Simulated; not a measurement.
# Al interstitial in Al₂HgS₄: how the atoms around it move

An Al interstitial in Al₂HgS₄, a crystal with space group Fd3̄m: charge state +1, in a supercell of 57 atoms whose total spin moment was set to 2 μB. The atoms were relaxed with PBEsol.

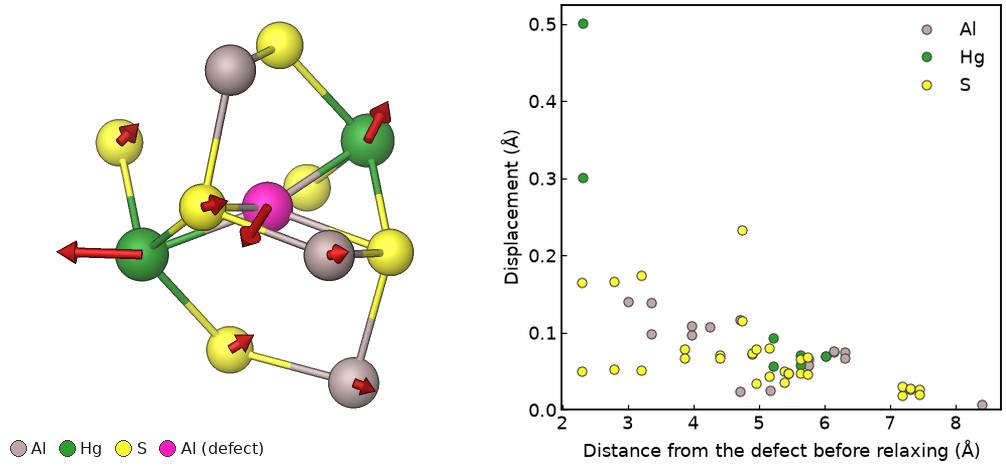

Left: the surroundings of the defect before relaxing, with arrows 3 times as long as the displacements. Right: how far each other atom moves.

The nearest neighbours of the Al atom are two S and two Hg. Their distance from it grows from 2.31 to 2.52 Å on average. They don't all do so alike: afterwards they lie between 2.36 and 2.72 Å away. One S from farther out comes as near as that, 2.36 Å away. Al itself leaves the site's centre by 0.36 Å. The largest displacement of another atom is 0.50 Å; beyond 5.1 Å, half the shortest distance between a defect and its periodic image, no atom moves by more than 0.10 Å.

Cost of the run (relaxation of atoms, PBEsol, spin-polarised, Al17Hg8S32, 57 atoms, charge +1, k-mesh 1×1×1, cutoff 420 eV): 2.2 min of wall time on 4 threads of Intel Xeon Platinum 8375C at 2.90GHz (Ice Lake), shared host.
